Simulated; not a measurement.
V3Si (Pm-3n): the Drude term of Re ε in the infrared

Re ε of V3Si (Pm-3n) at low photon energies is read from one computed spectrum; the carriers' damping was typed as γ = 0.05 eV.

The structure is cubic, space group Pm-3n (No. 223). Conventional cell: a = 4.732 Å, b = 4.732 Å, c = 4.732 Å, α = 90.00°, β = 90.00°, γ = 90.00°. V on site c is surrounded by 2 V at 2.37 Å and 4 Si at 2.65 Å. Si on site a has 12 V at 2.65 Å as nearest neighbours.

Method: PBE, independent particles, k-mesh 6×6×6 with interpolation inside its cells, Gaussian parameter 0.15 eV.

Launch of the response step: `dft run input.yaml --threads 4 --pin off --max-ram 8192MiB --backend cpu --events-out ev --progress --plain --runs-dir out`. The run took 2.0 min, on 4 threads of AMD EPYC (Zen 3), on a shared host.

```tsv
photon energy E (eV)	wavelength (µm)	Re ε
0.25	4.96	-122.1
0.30	4.13	-92.5
0.35	3.54	-69.9
0.40	3.10	-53.2
0.50	2.48	-32.4
0.60	2.07	-16.8
0.70	1.77	?
```

A Drude term over a constant background gives Re ε = ε_b − ωp²/(E² + γ²), linear in 1/(E² + γ²).

Working, on the rows shown:

| x = 1/(E² + γ²) (eV⁻²) | y = Re ε |
| --- | --- |
| 15.3846 | -122.1 |
| 10.8108 | -92.5 |
| 8 | -69.9 |
| 6.15385 | -53.2 |
| 3.9604 | -32.4 |
| 2.75862 | -16.8 |

Means: x̄ = 7.8447, ȳ = -64.483. Σ(x − x̄)(y − ȳ) = -904.6, Σ(x − x̄)² = 109.5. Slope = -904.6 / 109.5 = -8.262; intercept = ȳ − slope · x̄ = 0.32998. The line misses the rows shown by at most 5.7.

Fill in the last column of the withheld row.

At x = 2.0305 the line gives y = -16.446. The run gave -0.6, so the extrapolation is off by 16, 13 % of the range in the table. Beyond its data the fit drifts from the curve.

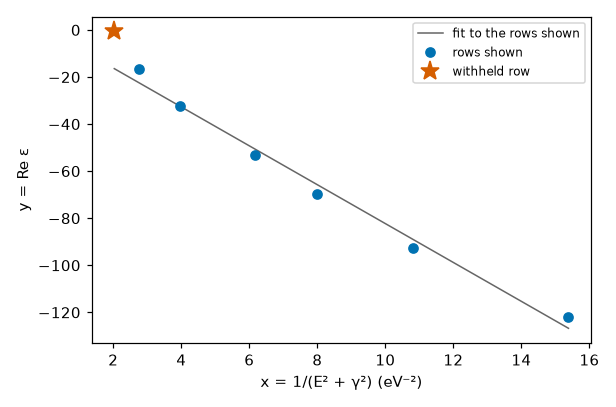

Refitted with all rows, the slope is -8.832 and the intercept 6.594. These give ωp = √(−slope) = 2.97 eV, against 3.33 eV from the program's Fermi-surface sum, and an intercept of 6.6. Taking the program's Drude term off the rows leaves 48 at the lowest energy and 22 at the highest, so the background isn't constant: interband transitions lie in or near the window, and neither fitted number can be trusted. The values come from a sum over the points of one k-mesh and carry its error, which is largest for Fermi-surface quantities.

[Logs are printed without paths, hosts, clocks, repeated set-up lines and the standing remarks that a program may print on its own settings, such as how far it seeks lower states.]
